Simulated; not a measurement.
# BS (doublet): trial inputs and their diagnosis

2 inputs are run for BS (doublet) as typed; the log has to tell whether the result can be used and what must change.

Program: an electronic-structure code, Gaussian basis. Level of theory: the settings change from run to run. These are calculated values, not measurements.

14 further runs of the same task are left out: 2 for a known fault of the program, 1 for a mislabelled method, 5 that didn't finish, 6 set aside as unsound or not needed.

### 1 What is computed

The geometry is a PBE0/def2-TZVP stationary point (not a proven minimum).

2 atoms, charge 0, spin multiplicity 2.

Atoms are counted from 1 here; the program's logs count them from 0.

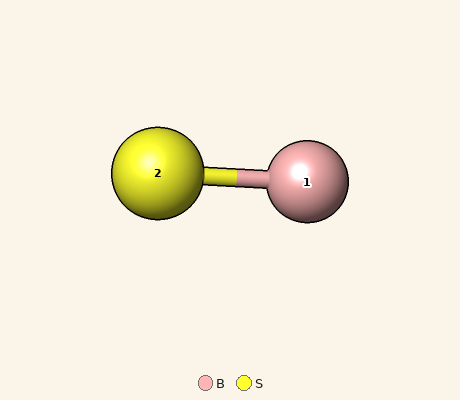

The structure; boron pink, sulfur yellow; atoms are numbered from 1 in the order of the file.

As a file:

```
B     0.0000    0.0000    0.0000
S     0.0000    0.0000    1.6077
```

### 2 Attempt 1

in.yaml

```yaml
crystal:
  periodic: [false, false, false]
  atoms:
    - {symbol: B, position_ang: [0.000000, 0.000000, 0.000000]}
    - {symbol: S, position_ang: [0.000000, 0.000000, 1.607700]}
basis:
  gaussian: {orbitals: def2-mTZVP, fitting: {mean_field: def2-universal-jkfit}}
magnetization: {spin_polarized: false, initial_magnetization: 1}
correlation: {active_space: {ras: {orbitals: [4, 1, 30], electrons: 6, max_holes: 2, max_particles: 2}, fixed_orbitals: true}}
```

Started as:

```bash
dft run in.yaml --threads 1 --pin off --events-out ev --progress --plain --max-ram 2393MiB
```

The log of the run:

```text
Functional definition: HF
  name "HF"
  cite "Fock, Z. Phys. 61, 126 (1930) doi:10.1007/BF01340294"
  parent pbe
  exchange = exact_x
  correlation = 0
203 factors; integrals over basis functions are off by at most 1.6e-1 eV
mean field evaluation 1: about -11486.4590 eV, gradient 1.3e1 eV
mean field evaluation 2: about -11487.2819 eV, gradient 9.4e0 eV
mean field evaluation 4: about -11487.8427 eV, gradient 7.3e-1 eV
mean field evaluation 8: about -11482.9995 eV, gradient 2.5e1 eV
mean field evaluation 16: about -11487.3496 eV, gradient 8.7e0 eV
mean field -11487.84717548 eV, -422.1705969565 hartree, gradient 2.6e-6 eV, S^2 0.750000; 3 other end points of the search recorded, 0 dependent functions left out
reference -11487.84717548 eV, -422.1705969565 hartree; 11, 10 occupied and 30, 31 virtual orbitals, 203 factors
Error: 6 electrons in 35 orbitals form no window around the highest filled level of the reference
```

Wall time 0.21 s (1 thread of Arm Neoverse V2, shared host).

What is wrong: The run stopped with an error. The electron count of the restricted space is wrong. Fix: count the correlated electrons again.

### 3 Attempt 2

in.yaml

```yaml
crystal:
  periodic: [false, false, false]
  atoms:
    - {symbol: B, position_ang: [0.000000, 0.000000, 0.000000]}
    - {symbol: S, position_ang: [0.000000, 0.000000, 1.607700]}
basis:
  gaussian: {orbitals: STO-3G}
magnetization: {spin_polarized: false, initial_magnetization: 1}
correlation: {method: mp2, frozen_orbitals: {B: 0}}
```

Same command.

The log of the run:

```text
Functional definition: HF
  name "HF"
  cite "Fock, Z. Phys. 61, 126 (1930) doi:10.1007/BF01340294"
  parent pbe
  exchange = exact_x
  correlation = 0
Error: "frozen_orbitals" has no count for S
```

Wall time 0.03 s (1 thread of Arm Neoverse V2, shared host).

What is wrong: The run was refused. The frozen-orbital counts are incomplete or too large. Cure: leave frozen_orbitals out, or give each element a count that its core has.

### 4 Summary

| attempt | level | ended | cause | time |
| --- | --- | --- | --- | --- |
| 1 | CISD/def2-mTZVP | stopped by an error | the electron count of the restricted space is wrong | 0.21 s |
| 2 | MP2 on ROHF/STO-3G | refused | the frozen-orbital counts are incomplete or too large | 0.03 s |

1 stopped by an error, 1 refused.
